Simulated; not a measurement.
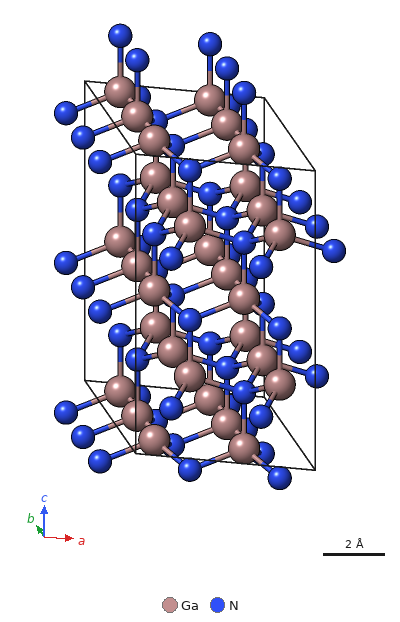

*The starting structure (ball-and-stick view of the cell of the calculation, seen slightly off an axis; bonded neighbours outside the cell are drawn too).*

Near neighbours in the crystal (not all of them lie inside the picture): Ga has 3 N at 1.94 to 1.95 Å; Ga has 4 N at 1.94 to 1.95 Å; N has 4 Ga at 1.94 to 1.95 Å.

# Geometry relaxation, with input and output: Ga$_{24}$N$_{23}$ (charge +3) (part 1 of 5)

- system: Ga$_{24}$N$_{23}$ (defect cell, 47 atoms in the cell, total charge +3)
- method: DFT, PBE, plane-wave PAW, default files, scalar-relativistic, no spin polarisation

The structure derives from an entry of the Crystallography Open Database. It belongs to a series of runs on one base structure; here: N vacancy, charge +3, ions relaxed.

Input file:
```yaml
crystal:
  lattice:
    - [6.36, 0.0, 0.0]
    - [-4.77, 8.261882352, 0.0]
    - [0.0, 0.0, 10.332]
  atoms:
    - { symbol: Ga, position: [0.1666666666, 0.2222222222, 0.0] }
    - { symbol: Ga, position: [0.1666666666, 0.2222222222, 0.5] }
    - { symbol: Ga, position: [0.1666666666, 0.5555555556, 0.0] }
    - { symbol: Ga, position: [0.1666666666, 0.5555555556, 0.5] }
    - { symbol: Ga, position: [0.1666666666, 0.8888888889, 0.0] }
    - { symbol: Ga, position: [0.1666666666, 0.8888888889, 0.5] }
    - { symbol: Ga, position: [0.6666666666, 0.2222222222, 0.0] }
    - { symbol: Ga, position: [0.6666666666, 0.2222222222, 0.5] }
    - { symbol: Ga, position: [0.6666666666, 0.5555555556, 0.0] }
    - { symbol: Ga, position: [0.6666666666, 0.5555555556, 0.5] }
    - { symbol: Ga, position: [0.6666666666, 0.8888888889, 0.0] }
    - { symbol: Ga, position: [0.6666666666, 0.8888888889, 0.5] }
    - { symbol: Ga, position: [0.3333333334, 0.1111111111, 0.25] }
    - { symbol: Ga, position: [0.3333333334, 0.1111111111, 0.75] }
    - { symbol: Ga, position: [0.3333333334, 0.4444444444, 0.25] }
    - { symbol: Ga, position: [0.3333333334, 0.4444444444, 0.75] }
    - { symbol: Ga, position: [0.3333333334, 0.7777777778, 0.25] }
    - { symbol: Ga, position: [0.3333333334, 0.7777777778, 0.75] }
    - { symbol: Ga, position: [0.8333333334, 0.1111111111, 0.25] }
    - { symbol: Ga, position: [0.8333333334, 0.1111111111, 0.75] }
    - { symbol: Ga, position: [0.8333333334, 0.4444444444, 0.25] }
    - { symbol: Ga, position: [0.8333333334, 0.4444444444, 0.75] }
    - { symbol: Ga, position: [0.8333333334, 0.7777777778, 0.25] }
    - { symbol: Ga, position: [0.8333333334, 0.7777777778, 0.75] }
    - { symbol: "N", position: [0.1666666666, 0.2222222222, 0.6875] }
    - { symbol: "N", position: [0.1666666666, 0.5555555556, 0.1875] }
    - { symbol: "N", position: [0.1666666666, 0.5555555556, 0.6875] }
    - { symbol: "N", position: [0.1666666666, 0.8888888889, 0.1875] }
    - { symbol: "N", position: [0.1666666666, 0.8888888889, 0.6875] }
    - { symbol: "N", position: [0.6666666666, 0.2222222222, 0.1875] }
    - { symbol: "N", position: [0.6666666666, 0.2222222222, 0.6875] }
    - { symbol: "N", position: [0.6666666666, 0.5555555556, 0.1875] }
    - { symbol: "N", position: [0.6666666666, 0.5555555556, 0.6875] }
    - { symbol: "N", position: [0.6666666666, 0.8888888889, 0.1875] }
    - { symbol: "N", position: [0.6666666666, 0.8888888889, 0.6875] }
    - { symbol: "N", position: [0.3333333334, 0.1111111111, 0.4375] }
    - { symbol: "N", position: [0.3333333334, 0.1111111111, 0.9375] }
    - { symbol: "N", position: [0.3333333334, 0.4444444444, 0.4375] }
    - { symbol: "N", position: [0.3333333334, 0.4444444444, 0.9375] }
    - { symbol: "N", position: [0.3333333334, 0.7777777778, 0.4375] }
    - { symbol: "N", position: [0.3333333334, 0.7777777778, 0.9375] }
    - { symbol: "N", position: [0.8333333334, 0.1111111111, 0.4375] }
    - { symbol: "N", position: [0.8333333334, 0.1111111111, 0.9375] }
    - { symbol: "N", position: [0.8333333334, 0.4444444444, 0.4375] }
    - { symbol: "N", position: [0.8333333334, 0.4444444444, 0.9375] }
    - { symbol: "N", position: [0.8333333334, 0.7777777778, 0.4375] }
    - { symbol: "N", position: [0.8333333334, 0.7777777778, 0.9375] }
total_charge: 3
kpoints:
  mp_grid: { grid: [4, 3, 2] }
scf:
  occupations: { method: fermi_dirac, width: 0.01 }
hamiltonian:
  xc: pbe
  pseudopotentials: { kind: paw }
output:
  forces: true
  stress: true
  populations: true
  efg:
    quadrupole_moments_barn: { Ga: 0.107, "N": 0.02044 }
    contact_densities: true
relax:
  f_tol: 0.03
  max_steps: 40
```

Launch command:
```bash
dft run input.yaml --threads 4 --pin off --max-ram 8192MiB --backend cpu --events-out ev --progress --plain --runs-dir out
```

What the program printed:
```
Warning: output.stress: scf.convergence.dr2_threshold = 1e-7 eV (the SCF's general default) is looser than the 4.7e-9 eV advised for a printed stress (1e-10 eV for each atom of the cell: 47). What an SCF threshold leaves in a stress goes as its square root, and in the free energy as the threshold itself, and one threshold admits the most on a small cell: of the crystals measured, under no hybrid functional and no lock of the moments, on runs that ended without the residual-converged pass, on stresses that held no estimate of that error, the worst erred by over 100 MPa in a component at 1e-7 eV an atom and by under 5 at 1e-10. Every solve of this run answers to scf.convergence.dr2_threshold, and the tensor of one is reported: a single SCF on the reported geometry and on this run's grids (its basis.xc_grid and basis.ecutrho_ratio typed), with scf.convergence.dr2_threshold at 4.7e-9 eV or tighter, prints it and tightens no other solve. Else set scf.convergence.dr2_threshold to 4.7e-9 eV or tighter. The threshold is an SCF's pass mark: one that does not reach it within its budget of iterations ends unconverged, or closes short of it on a stop that the run arms, and scf.convergence.dr2_threshold's page says what that costs each kind of run
Engine: dft, x86_64-unknown-linux-gnu
Pseudopotentials: kind: paw
Pseudopotential: Ga, paw, valence charge 13, recommended cutoff 420 eV (normal), Ga.paw
Pseudopotential: N, paw, valence charge 5, recommended cutoff 420 eV (normal), N.paw
Functional definition: PBE
  parameter kappa = 0.804
  parameter beta = 0.06672455060314922
  exchange = pbe_x(kappa = kappa, mu = beta*pi^2/3)
  correlation = pbe_c(beta = beta)
Crystal: 47 atoms, lattice volume = 542.901 Å³
Basis set: ecut = 420 eV, 10583 PW (Γ), exchange–correlation on 90×128×144 points (8 copies of the dense FFT grid, shifted against one another)
Bands: 259, of which v1, the nominal top of the filled ones, is band 212 counted from 1 (211 counted from 0)
Symmetry: 1 space group operations
Space group: P1 (ITA 1), of the structure as read, at distance tolerance 8.2e-5 Å
k-points: 14 of 24 (time reversal used)
Non-local potential: Ga, projectors of the file, l = 0: 2, l = 1: 2, l = 2: 3, l = 3: 1
Non-local potential: N, projectors of the file, l = 0: 2, l = 1: 2, l = 2: 1
PAW form: soft (Blöchl's): semilocal exchange-correlation on the pseudo side does not see the compensation charge
PAW one-centre angular grid: Ga, 590 points (default); XC on 64 Gauss nodes
PAW one-centre angular grid: N, 110 points (default); XC on 64 Gauss nodes
Initial density: superposition of atomic densities (neutral atoms scaled as one to the charged cell's electrons: chi_scale 0, normalization atom), corrected by the library's trained network
Initial wavefunctions: pseudopotential atomic-orbital guess
Functional: x = pbe(κ = 0.804, μ = 0.2195149727645171), c = pbe(β = 0.06672455060314922)
SCF iter   1: F=—  HF=-99674.976443 eV  |F-HF|=—  |Δ(HF+E_count)|=         —  Δρ=3.37e-2  dr2=8.57e0  ethr=1.77e-3  ⟨swp⟩=6.0  Hψ=13113  notcnv=0  defer=15
preconditioner: auto → Resta (q_TF=auto, 2.618 Å⁻¹)  ε∞=4.7  [insulator: Δε(μ)=0.041 eV  Ē_g=17.032 eV  σ=0.010 eV  W_gap=0.76  n_scr=166 (ndim 8)  ℏωp=32.8 eV  f_vac=0.006  D(μ)=2.74/eV (n_scr^D=4)  ε∞_Penn≈4.7]
SCF iter   2: F=—  HF=-99673.187025 eV  |F-HF|=—  |Δ(HF+E_count)|=    1.79e0  Δρ=1.02e-2  dr2=6.71e-1  ethr=1.77e-3  ⟨swp⟩=3.0  Hψ=6809  notcnv=0  defer=583
SCF iter   3: F=—  HF=-99672.948640 eV  |F-HF|=—  |Δ(HF+E_count)|=   2.38e-1  Δρ=5.43e-3  dr2=1.92e-1  ethr=1.58e-4  ⟨swp⟩=3.0  Hψ=6044  notcnv=0  defer=583
SCF iter   4: F=—  HF=-99672.909408 eV  |F-HF|=—  |Δ(HF+E_count)|=   3.92e-2  Δρ=1.98e-3  dr2=1.23e-2  ethr=4.54e-5  ⟨swp⟩=2.1  Hψ=6037  notcnv=0  defer=583
SCF iter   5: F=—  HF=-99672.911676 eV  |F-HF|=—  |Δ(HF+E_count)|=   2.27e-3  Δρ=6.80e-4  dr2=2.04e-3  ethr=2.90e-6  ⟨swp⟩=2.0  Hψ=6655  notcnv=0  defer=583
SCF iter   6: F=—  HF=-99672.912165 eV  |F-HF|=—  |Δ(HF+E_count)|=   4.88e-4  Δρ=2.18e-4  dr2=7.98e-4  ethr=4.81e-7  ⟨swp⟩=2.0  Hψ=6067  notcnv=0  defer=583
SCF iter   7: F=—  HF=-99672.912184 eV  |F-HF|=—  |Δ(HF+E_count)|=   1.95e-5  Δρ=8.63e-5  dr2=3.19e-5  ethr=1.88e-7  ⟨swp⟩=2.0  Hψ=5671  notcnv=0  defer=583
SCF iter   8: F=-99672.912175 eV  HF=-99672.912177 eV  |F-HF|=2.70e-6  |Δ(HF+E_count)|=   6.67e-6  Δρ=3.89e-5  dr2=1.07e-5  ethr=5.31e-9  ⟨swp⟩=4.1  Hψ=11850  notcnv=0
SCF 1 converged in 8 iterations: F = -99672.912175 eV  dr2 = 1.07e-5
  greatest PAW one-centre occupation: 0.995 electrons in one spin orbital (limit 2), on the Ga atom at site 18 (counted from 0), in its partial waves of l = 2
relax step   1: F+E_penalty+E_count = -99672.91217461 eV  Δ(F+E_penalty+E_count) = +0.000e0 eV  max|allowed force component| = 7.949e-1 eV/Å  Δτ_max = 0.0000 Å  (8 SCF iters, dr2 threshold 2.25e-5 eV, accepted)
Initial density: handed on by an earlier stage of this run
Initial wavefunctions: those handed on with the density
iter 1 solved again at ethr=4.25e-4 eV; its pass at ethr=3.10e-3 eV (dr2=1.80e0 eV) is discarded
SCF iter   1: F=—  HF=-99673.272777 eV  |F-HF|=—  |Δ(HF+E_count)|=         —  Δρ=9.17e-3  dr2=1.78e0  ethr=4.25e-4  ⟨swp⟩=1.2  Hψ=8588  notcnv=0  defer=567
preconditioner: auto → Kerker (q_TF=auto, 2.618 Å⁻¹)  [metal: Δε(μ)=0.014 eV  Ē_g=16.384 eV  σ=0.010 eV  W_gap=0.31  n_scr=166 (ndim 8)  ℏωp=32.8 eV  f_vac=0.010  D(μ)=17.24/eV (n_scr^D=140)]
SCF iter   2: F=—  HF=-99673.142713 eV  |F-HF|=—  |Δ(HF+E_count)|=   1.30e-1  Δρ=4.04e-3  dr2=4.59e-1  ethr=4.20e-4  ⟨swp⟩=2.0  Hψ=3126  notcnv=0  defer=567
SCF iter   3: F=—  HF=-99673.107279 eV  |F-HF|=—  |Δ(HF+E_count)|=   3.54e-2  Δρ=1.05e-3  dr2=2.43e-2  ethr=1.08e-4  ⟨swp⟩=2.3  Hψ=5788  notcnv=0  defer=568
preconditioner: auto → Resta (q_TF=auto, 2.618 Å⁻¹)  ε∞=5.0  [insulator: Δε(μ)=0.023 eV  Ē_g=16.392 eV  σ=0.010 eV  W_gap=0.52  n_scr=166 (ndim 8)  ℏωp=32.8 eV  f_vac=0.010  D(μ)=13.93/eV (n_scr^D=96)  ε∞_Penn≈5.0]
SCF iter   4: F=—  HF=-99673.104089 eV  |F-HF|=—  |Δ(HF+E_count)|=   3.19e-3  Δρ=5.75e-4  dr2=1.96e-3  ethr=5.74e-6  ⟨swp⟩=2.1  Hψ=6445  notcnv=0  defer=569
SCF iter   5: F=—  HF=-99673.103027 eV  |F-HF|=—  |Δ(HF+E_count)|=   1.06e-3  Δρ=2.10e-4  dr2=6.32e-4  ethr=4.62e-7  ⟨swp⟩=2.0  Hψ=6019  notcnv=0  defer=569
SCF iter   6: F=—  HF=-99673.102955 eV  |F-HF|=—  |Δ(HF+E_count)|=   7.22e-5  Δρ=7.49e-5  dr2=5.74e-5  ethr=1.49e-7  ⟨swp⟩=2.0  Hψ=5692  notcnv=0  defer=569
SCF iter   7: F=-99673.102959 eV  HF=-99673.102961 eV  |F-HF|=1.82e-6  |Δ(HF+E_count)|=   6.37e-6  Δρ=2.69e-5  dr2=3.85e-6  ethr=9.31e-9  ⟨swp⟩=3.4  Hψ=9636  notcnv=0
SCF 2 converged in 7 iterations: F = -99673.102959 eV  dr2 = 3.85e-6
[... from here on the iterations of each SCF are left out, up to the last one ...]
relax step   2: F+E_penalty+E_count = -99673.10295927 eV  Δ(F+E_penalty+E_count) = -1.908e-1 eV  max|allowed force component| = 8.227e-1 eV/Å  Δτ_max = 0.0554 Å  (7 SCF iters, dr2 threshold 3.95e-5 eV, accepted)
[... from here on the SCF iterations and repeated set-up lines of each step are left out, up to the last step ...]
SCF 3 converged in 8 iterations: F = -99673.615081 eV  dr2 = 3.32e-6
relax step   3: F+E_penalty+E_count = -99673.61508119 eV  Δ(F+E_penalty+E_count) = -5.121e-1 eV  max|allowed force component| = 5.788e-1 eV/Å  Δτ_max = 0.1955 Å  (8 SCF iters, dr2 threshold 4.23e-5 eV, accepted)
SCF 4 converged in 6 iterations: F = -99673.631808 eV  dr2 = 6.60e-5
relax step   4: F+E_penalty+E_count = -99673.63180779 eV  Δ(F+E_penalty+E_count) = -1.673e-2 eV  max|allowed force component| = 9.094e-1 eV/Å  Δτ_max = 0.2000 Å  (6 SCF iters, dr2 threshold 1.00e-4 eV, accepted)
SCF 5 converged in 6 iterations: F = -99673.739242 eV  dr2 = 1.21e-5
relax step   5: F+E_penalty+E_count = -99673.73924175 eV  Δ(F+E_penalty+E_count) = -1.074e-1 eV  max|allowed force component| = 1.982e-1 eV/Å  Δτ_max = 0.0760 Å  (6 SCF iters, dr2 threshold 1.00e-4 eV, accepted)
SCF 6 converged in 6 iterations: F = -99673.752709 eV  dr2 = 1.60e-6
relax step   6: F+E_penalty+E_count = -99673.75270940 eV  Δ(F+E_penalty+E_count) = -1.347e-2 eV  max|allowed force component| = 1.443e-1 eV/Å  Δτ_max = 0.0411 Å  (6 SCF iters, dr2 threshold 2.46e-6 eV, accepted)
SCF 7 converged in 6 iterations: F = -99673.756448 eV  dr2 = 3.25e-7
relax step   7: F+E_penalty+E_count = -99673.75644789 eV  Δ(F+E_penalty+E_count) = -3.738e-3 eV  max|allowed force component| = 6.065e-2 eV/Å  Δτ_max = 0.0176 Å  (6 SCF iters, dr2 threshold 1.30e-6 eV, accepted)
SCF iter   1: F=—  HF=-99673.757638 eV  |F-HF|=—  |Δ(HF+E_count)|=         —  Δρ=5.10e-4  dr2=5.41e-4  ethr=1.56e-6  ⟨swp⟩=2.1  Hψ=7322  notcnv=0  defer=589
preconditioner: auto → Resta (q_TF=auto, 2.618 Å⁻¹)  ε∞=5.0  [insulator: Δε(μ)=0.091 eV  Ē_g=16.420 eV  σ=0.010 eV  W_gap=0.98  n_scr=166 (ndim 8)  ℏωp=32.8 eV  f_vac=0.025  D(μ)=0.18/eV (n_scr^D=0)  ε∞_Penn≈5.0]
SCF iter   2: F=—  HF=-99673.757504 eV  |F-HF|=—  |Δ(HF+E_count)|=   1.34e-4  Δρ=2.50e-4  dr2=1.37e-4  ethr=1.28e-7  ⟨swp⟩=2.0  Hψ=4682  notcnv=0  defer=589
SCF iter   3: F=—  HF=-99673.757472 eV  |F-HF|=—  |Δ(HF+E_count)|=   3.20e-5  Δρ=4.05e-5  dr2=9.38e-6  ethr=3.24e-8  ⟨swp⟩=2.0  Hψ=5995  notcnv=0  defer=589
SCF iter   4: F=—  HF=-99673.757400 eV  |F-HF|=—  |Δ(HF+E_count)|=   7.15e-5  Δρ=1.66e-5  dr2=2.06e-6  ethr=2.21e-9  ⟨swp⟩=2.0  Hψ=6005  notcnv=0  defer=589
SCF iter   5: F=—  HF=-99673.757400 eV  |F-HF|=—  |Δ(HF+E_count)|=   2.29e-7  Δρ=8.32e-6  dr2=5.39e-7  ethr=4.86e-10  ⟨swp⟩=2.0  Hψ=5800  notcnv=0  defer=589
SCF iter   6: F=-99673.757400 eV  HF=-99673.757400 eV  |F-HF|=1.54e-8  |Δ(HF+E_count)|=   4.25e-8  Δρ=2.38e-6  dr2=4.43e-8  ethr=2.36e-11  ⟨swp⟩=2.9  Hψ=12561  notcnv=0
SCF 8 converged in 6 iterations: F = -99673.757400 eV  dr2 = 4.43e-8
relax step   8: F+E_penalty+E_count = -99673.75740003 eV  Δ(F+E_penalty+E_count) = -9.521e-4 eV  max|allowed force component| = 9.953e-3 eV/Å  Δτ_max = 0.0049 Å  (6 SCF iters, accepted)
```

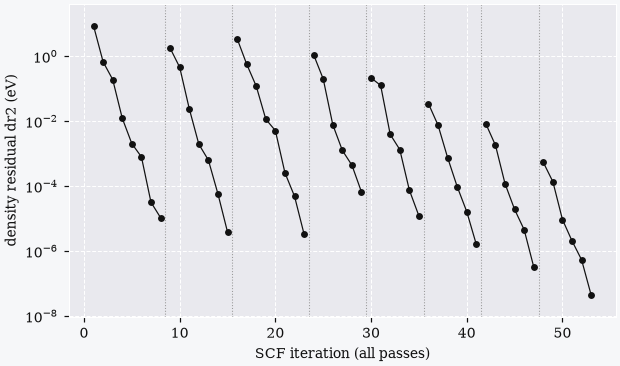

*Convergence of the self-consistent field: density residual dr2 against the SCF iteration. The dotted lines part the SCF passes of the relaxation: geometry steps, rejected trials and re-solves on a re-selected basis.*

The 8 passes take 6 to 8 iterations each, 53 in all.

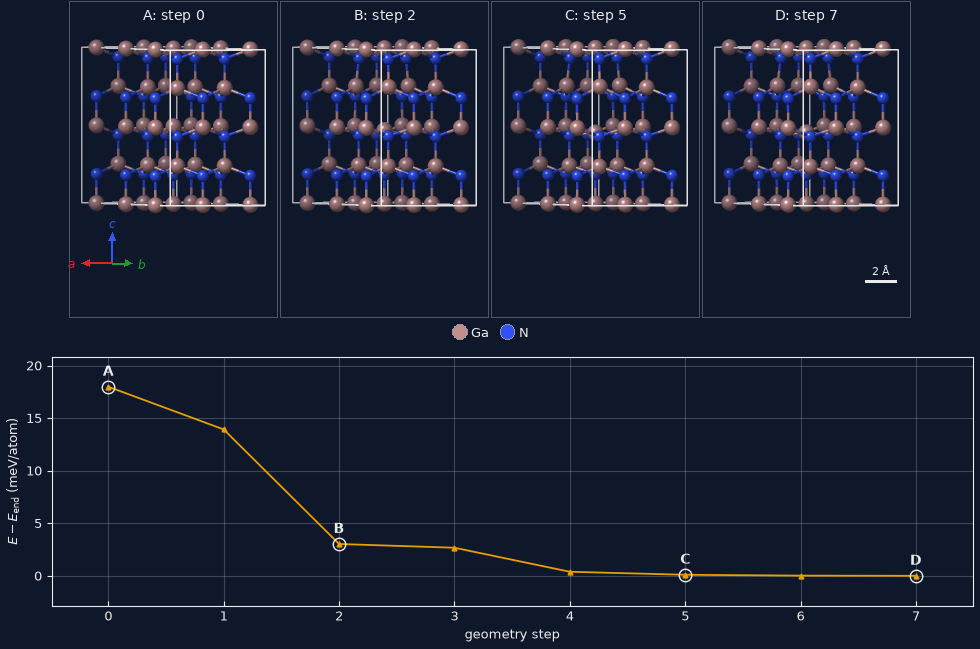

*Frames of the relaxation (ball-and-stick view of the cell of the calculation (origin shifted), seen at an oblique angle) above the curves, on which the letters mark them (the first geometry is step 0 here and step 1 in the log).*

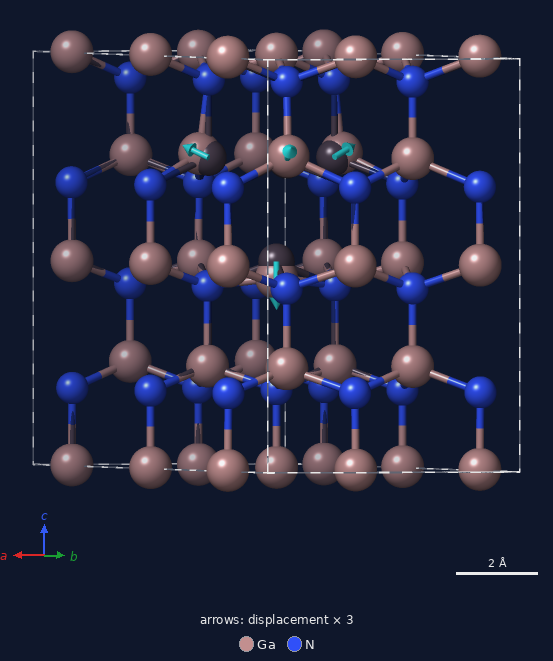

*Start (faint) and end (solid) with the displacements as teal arrows, magnified 3 times (ball-and-stick view of the cell of the calculation (origin shifted), seen at an oblique angle).*

The largest move is that of Ga1, 0.41 Å. Largest moves by element: Ga 0.41 Å, N 0.03 Å. The cell stays as it was. Among the contacts that change: Ga13–N28 1.946 → 1.871 Å, Ga13–N36 1.937 → 1.869 Å, Ga15–N26 1.946 → 1.878 Å, Ga14–N37 1.937 → 2.001 Å. Among the angles that change: Ga13–N30–Ga19 109.6° → 93.3°, Ga1–N43–Ga20 109.4° → 96.9°, Ga15–N32–Ga23 109.6° → 98.7°. The energy falls by 18.0 meV per atom in 7 geometry steps. Largest force component: 0.79 eV/Å at the start, 0.01 eV/Å at the end. (Atoms are counted from 1 in the order of the input.)

```
NSCF: frozen V_eff on 14 k-points
the band table was solved once a step of the walk had ended and its energy, with any forces and stress, was formed, with the checks that follow a solve (14133 applications of the Hamiltonian). They found nothing against the state; the energy, forces and stress were not computed again (output.eigenvalues in the input reference)
SCF converged after 6 iterations
Free energy (F): -99673.757400 eV
Harris-Foulkes:  -99673.757400 eV  (|F-HF|=1.54e-8)
Internal energy: -99673.757307 eV  (E = F + TS)
E sigma→0 (E₀):  -99673.757354 eV
Entropy (-TS):   -0.000093 eV (-0.002 meV/atom)
Fermi energy:    9.759318 eV
--- Per-component energies (eV) ---
  E_band       = -163.649106
  E_kinetic    = 5773.431785
  E_local      = -47818.392062  (includes V_loc(G=0)·N_el)
  E_nonlocal   = 11329.089791
  E_hartree    = 22064.305638
  E_xc         = -3006.493862
  E_vxc        = -3110.706104  (∫ρ·V_xc dr)
  E_paw        = -50753.330736  (= ΣΔE_a)
  E_vpaw       = -10465.680167  (= ΣTr[D̂ρ^β])
  E_aug_tail   = 0.000144  (compensation charges beyond the density's cutoff)
  E_ewald      = -37262.368006
  E_smearing   = -0.000093  (= −TS)
  E_closure    = -0.000000  (closes the sum)
  E_deformation_potential = 53.915926  (in the stress; not in F)
  Σ components = -99673.757400   (vs F -99673.757400, Δ=0.00e0)
```

Time and hardware: the run behind this (47 atoms in its input) took 4.8 min on 4 threads of Intel Xeon Platinum 8488C (Sapphire Rapids), with a peak memory of 4.2 GiB. The host was shared with other jobs. The program was a development build.
